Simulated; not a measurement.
Run report: CsCdCl$_{3}$, single-point calculation

The run: single-point calculation of CsCdCl$_{3}$ (Pm-3m, 5 atoms in the cell). Method and program: DFT r2SCAN, scalar-relativistic, plane waves, PAW, no spin polarisation.

The structure derives from an entry of the Crystallography Open Database. It belongs to a series of runs on one base structure; here: strain -0.015 along x and y, -0.015 along z, atoms carried along. Figures and captions count atoms from 1; the log counts them from 0 in places.

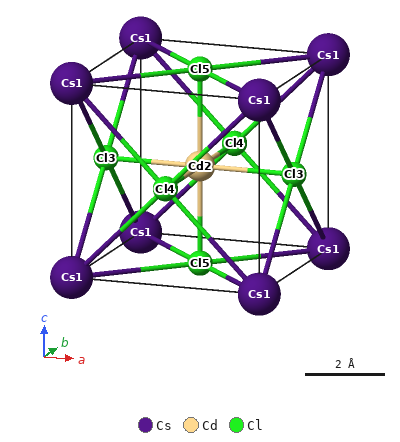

The input geometry (ball-and-stick view of the cell of the calculation, seen slightly off an axis; atoms are numbered from 1 in the order of the input). An atom can appear more than once, as a periodic image.

**Input file**
```yaml
crystal:
  lattice:
    - [5.122, 0.0, 0.0]
    - [0.0, 5.122, 0.0]
    - [0.0, 0.0, 5.122]
  atoms:
    - { symbol: Cs, position: [0.0, 0.0, 0.0] }
    - { symbol: Cd, position: [0.5, 0.5, 0.5] }
    - { symbol: Cl, position: [0.0, 0.5, 0.5] }
    - { symbol: Cl, position: [0.5, 0.0, 0.5] }
    - { symbol: Cl, position: [0.5, 0.5, 0.0] }
basis:
  ecutwfc: 500
kpoints:
  mp_grid: { grid: [6, 6, 6] }
hamiltonian:
  xc: r2scan
scf:
  occupations: { method: gaussian, width: 0.05 }
output:
  forces: true
  stress: true
  eigenvalues: true
  write_density: true
  write_potential: true
  elf: true
  volumetric_format: npy
```

Launch command:
```bash
dft run input.yaml --threads 1 --pin off --max-ram 2560MiB --backend cpu --events-out ev --progress --plain --runs-dir out
```

**Output**
```
Engine: dft, aarch64-unknown-linux-gnu
Pseudopotentials: kind: paw
Pseudopotential: Cs, paw, valence charge 9, recommended cutoff 500 eV (meta_gga), Cs.paw
Pseudopotential: Cd, paw, valence charge 20, recommended cutoff 500 eV (meta_gga), Cd.paw
Pseudopotential: Cl, paw, valence charge 7, recommended cutoff 500 eV (meta_gga), Cl.paw
Functional definition: r2SCAN
  parameter k0 = 0.174
  parameter k1 = 0.065
  parameter a1 = 4.9479
  exchange = r2scan_x(k0 = k0, k1 = k1, a1 = a1)
  correlation = r2scan_c
Crystal: 5 atoms, lattice volume = 134.375 Å³
Basis set: ecut = 500 eV, 3407 PW (Γ), exchange–correlation on 160×160×160 points (64 copies of the dense FFT grid, shifted against one another)
Bands: 30, of which v1, the nominal top of the filled ones, is band 25 counted from 1 (24 counted from 0)
Symmetry: 48 space group operations
Space group: Pm-3m (ITA 221), of the structure as read, at distance tolerance 5.1e-5 Å
k-points: 20 of 216
Non-local potential: Cs, projectors of the file, l = 0: 3, l = 1: 2, l = 2: 2, l = 3: 2
Non-local potential: Cd, projectors of the file, l = 0: 3, l = 1: 2, l = 2: 2, l = 3: 1
Non-local potential: Cl, projectors of the file, l = 0: 2, l = 1: 2, l = 2: 2
PAW form: soft (Blöchl's): semilocal exchange-correlation on the pseudo side does not see the compensation charge
PAW frozen core: Cs, regenerated for the run's functional (the file was generated under x = pbe(κ = 0.804, μ = 0.2195149727645171), c = pbe(β = 0.06672455060314922))
PAW frozen core: Cd, regenerated for the run's functional (the file was generated under x = pbe(κ = 0.804, μ = 0.2195149727645171), c = pbe(β = 0.06672455060314922))
PAW frozen core: Cl, regenerated for the run's functional (the file was generated under x = pbe(κ = 0.804, μ = 0.2195149727645171), c = pbe(β = 0.06672455060314922))
PAW one-centre angular grid: Cs, 302 points (default); XC on 160 Gauss nodes
PAW one-centre angular grid: Cd, 590 points (default); XC on 160 Gauss nodes
PAW one-centre angular grid: Cl, 302 points (default); XC on 160 Gauss nodes
Initial density: superposition of atomic densities (neutral atoms: chi_scale 0, normalization atom), corrected by the library's trained network
Initial wavefunctions: pseudopotential atomic-orbital guess
Functional: x = r2scan, c = r2scan; τ floored in thin density (d = 2e-4 eV/Å³)
SCF iter   1: F=—  HF=-17213.493753 eV  |F-HF|=—  |Δ(HF+E_count)|=         —  Δρ=5.16e-3  dr2=2.06e-2  dr2_τ=2.29e-2  ethr=1.77e-3  ⟨swp⟩=8.1  Hψ=2852  notcnv=0
preconditioner: auto → Resta (q_TF=auto, 2.314 Å⁻¹)  ε∞=3.3  [insulator: Δε(μ)=2.556 eV  Ē_g=13.752 eV  σ=0.050 eV  W_gap=1.00  n_scr=26 (ndim 8)  ℏωp=20.8 eV  f_vac=0.031  D(μ)=0.00/eV (n_scr^D=0)  ε∞_Penn≈3.3]
SCF iter   2: F=—  HF=-17213.527147 eV  |F-HF|=—  |Δ(HF+E_count)|=   3.34e-2  Δρ=2.84e-3  dr2=5.52e-3  dr2_τ=6.19e-4  ethr=4.11e-5  ⟨swp⟩=2.0  Hψ=1237  notcnv=0  defer=20
SCF iter   3: F=—  HF=-17213.527323 eV  |F-HF|=—  |Δ(HF+E_count)|=   1.76e-4  Δρ=4.34e-4  dr2=1.76e-4  dr2_τ=2.98e-5  ethr=1.10e-5  ⟨swp⟩=2.0  Hψ=820  notcnv=0  defer=20
SCF iter   4: F=—  HF=-17213.527383 eV  |F-HF|=—  |Δ(HF+E_count)|=   6.07e-5  Δρ=1.03e-4  dr2=1.35e-5  dr2_τ=9.97e-7  ethr=3.52e-7  ⟨swp⟩=2.0  Hψ=1071  notcnv=0  defer=20
SCF iter   5: F=—  HF=-17213.527379 eV  |F-HF|=—  |Δ(HF+E_count)|=   4.04e-6  Δρ=3.45e-5  dr2=1.41e-6  dr2_τ=1.08e-7  ethr=2.69e-8  ⟨swp⟩=2.4  Hψ=1065  notcnv=0  defer=20
SCF iter   6: F=-17213.527379 eV  HF=-17213.527379 eV  |F-HF|=1.78e-8  |Δ(HF+E_count)|=   1.83e-7  Δρ=4.74e-6  dr2=7.05e-8  dr2_τ=4.57e-9  ethr=2.00e-10  ⟨swp⟩=12.2  Hψ=4722  notcnv=0
SCF 1 converged in 6 iterations: F = -17213.527379 eV  dr2 = 7.05e-8
  greatest PAW one-centre occupation: 1.002 electrons in one spin orbital (limit 2), on the Cd atom at site 1 (counted from 0), in its partial waves of l = 1
SCF converged after 6 iterations
Free energy (F): -17213.527379 eV
Harris-Foulkes:  -17213.527379 eV  (|F-HF|=1.78e-8)
Internal energy: -17213.527379 eV  (E = F + TS)
E sigma→0 (E₀):  -17213.527379 eV
Fermi energy:    5.503381 eV
--- Per-component energies (eV) ---
  E_band       = -635.099163
  E_kinetic    = 1134.951596
  E_local      = -5550.476220  (includes V_loc(G=0)·N_el)
  E_nonlocal   = 151.302866
  E_hartree    = 2472.313617
  E_xc         = -645.516797
  E_vxc        = -789.818155  (∫ρ·V_xc dr)
  E_paw        = -11201.191255  (= ΣΔE_a)
  E_vpaw       = -570.197592  (= ΣTr[D̂ρ^β])
  E_aug_tail   = 0.000114  (compensation charges beyond the density's cutoff)
  E_vtau       = 44.497032  (kinetic-family band-sum trace: ∫τ·v_τ [+ j·A + Jᵃ·Aᵃ] dr)
  E_ewald      = -3573.987189
  E_core_change = -0.924112  (= ΣΔE_core)
  E_smearing   = -0.000000  (= −TS)
  E_closure    = 0.000000  (closes the sum)
  Σ components = -17213.527379   (vs F -17213.527379, Δ=0.00e0)
--- Forces (eV/Å), atoms counted from 1 ---
  atom   1  Cs    -0.00000000    -0.00000000    -0.00000000
  atom   2  Cd     0.00000000    -0.00000000     0.00000000
  atom   3  Cl     0.00000000     0.00000000    -0.00000000
  atom   4  Cl    -0.00000000    -0.00000000    -0.00000000
  atom   5  Cl    -0.00000000    -0.00000000     0.00000000
  max |Σ_I F_I| component: 6.47e-29 eV/Å
--- Stress (GPa, compression-positive) ---
        3.386280       0.000000       0.000000
        0.000000       3.386280       0.000000
        0.000000       0.000000       3.386280
  P = ⅓ Tr σ = 3.3863 GPa (33.863 kbar)
--- Band table (eV; the first three rows and the last of 20) ---
  k-point 0: bands = ["-99.0964", "-59.2816", "-59.2816", "-59.2816", "-15.3185", "-10.2632", "-9.6732", "-9.6732", "-2.5704", "-2.5704", "-2.5704", "-2.2319", "-2.2319", "-1.9094", "-1.9094", "-1.9094", "1.1175", "1.1175", "1.1175", "3.0730", "3.0730", "3.0730", "3.4606", "3.4606", "3.4606", "6.8129", "10.7292", "10.7292", "10.8811", "12.0448"]
  k-point 1: bands = ["-99.0964", "-59.2816", "-59.2816", "-59.2816", "-15.3150", "-10.2294", "-9.6859", "-9.6716", "-2.5915", "-2.5915", "-2.5702", "-2.5046", "-2.2317", "-1.8755", "-1.8755", "-1.8467", "1.1286", "1.1286", "1.2916", "3.0149", "3.0513", "3.0513", "3.2142", "3.4106", "3.4106", "7.3510", "11.0025", "11.0233", "11.2703", "12.1538"]
  k-point 2: bands = ["-99.0964", "-59.2816", "-59.2816", "-59.2816", "-15.3079", "-10.1585", "-9.7125", "-9.6683", "-2.9342", "-2.6298", "-2.6298", "-2.5697", "-2.2313", "-1.8096", "-1.8096", "-1.7816", "1.1433", "1.1433", "1.6419", "2.7304", "2.9040", "3.0454", "3.0454", "3.2824", "3.2824", "8.6153", "11.6567", "11.7112", "12.2843", "12.4417"]
  k-point 19: bands = ["-99.0965", "-59.2817", "-59.2817", "-59.2817", "-15.2869", "-9.7254", "-9.7254", "-9.7254", "-3.2669", "-3.2669", "-2.7765", "-2.7765", "-2.7765", "-1.9486", "-1.9486", "-1.9486", "-1.1379", "2.6548", "2.6548", "2.6548", "3.7698", "3.7698", "3.7698", "4.1930", "4.1930", "10.7800", "10.7800", "10.7800", "12.5270", "13.5548"]
```

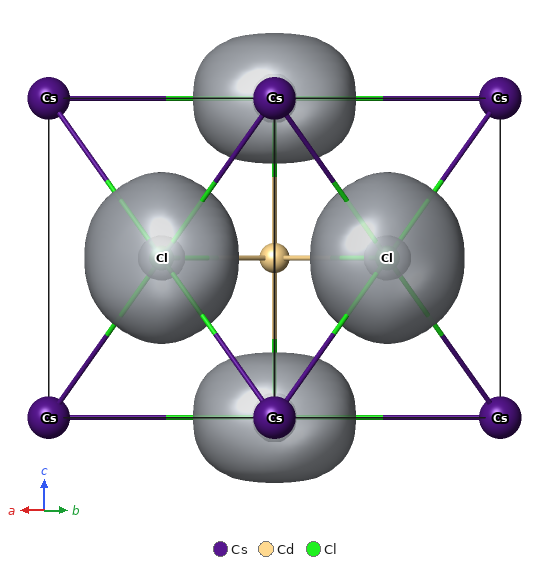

Isosurface of the ELF at 0.65 (grey), seen along [110]. Core shells and regions of very low density are left out. Sticks mark near contacts. The outline is the cell set on symmetry axes. Along the contacts the grid gives the following. Cd–Cl (2.56 Å): the ELF peaks at about 0.85 in the valence shell of Cl, 0.8 Å from its nucleus, and drops to about 0.10 between the two atoms, which marks a largely ionic contact. Cs–Cl (3.62 Å): the ELF is about 0.05 at the midpoint (ionic bonding with no shared pair). The fields are those of the smooth PAW valence density.

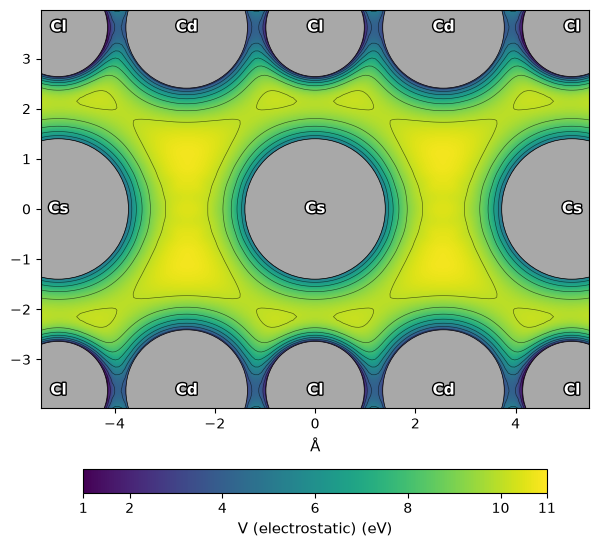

Electrostatic potential energy of an electron on the (101̄) plane of the conventional cell. Grey discs, where drawn, cover atomic cores. The section cuts through Cs, Cd and Cl sites. Outside the cores the potential energy rises away from the atoms and is highest about 1.9 Å from the nearest atoms; outside the discs it spans about 9 eV, and its zero is arbitrary.

**Key numbers**

```csv
quantity,value
outcome,converged
space group (tolerance 0.01 Å),Pm-3m (221)
electrons treated,50
free energy,−17213.5274 eV
Fermi energy,5.503 eV
gap on the k-point mesh,2.62 eV
pressure,3.39 GPa
largest force (length of the vector),under 0.001 eV/Å
hardware,"1 thread of Arm Neoverse V1, 24 GiB of memory available, shared host"
wall time,17 s
peak memory,0.68 GiB
```
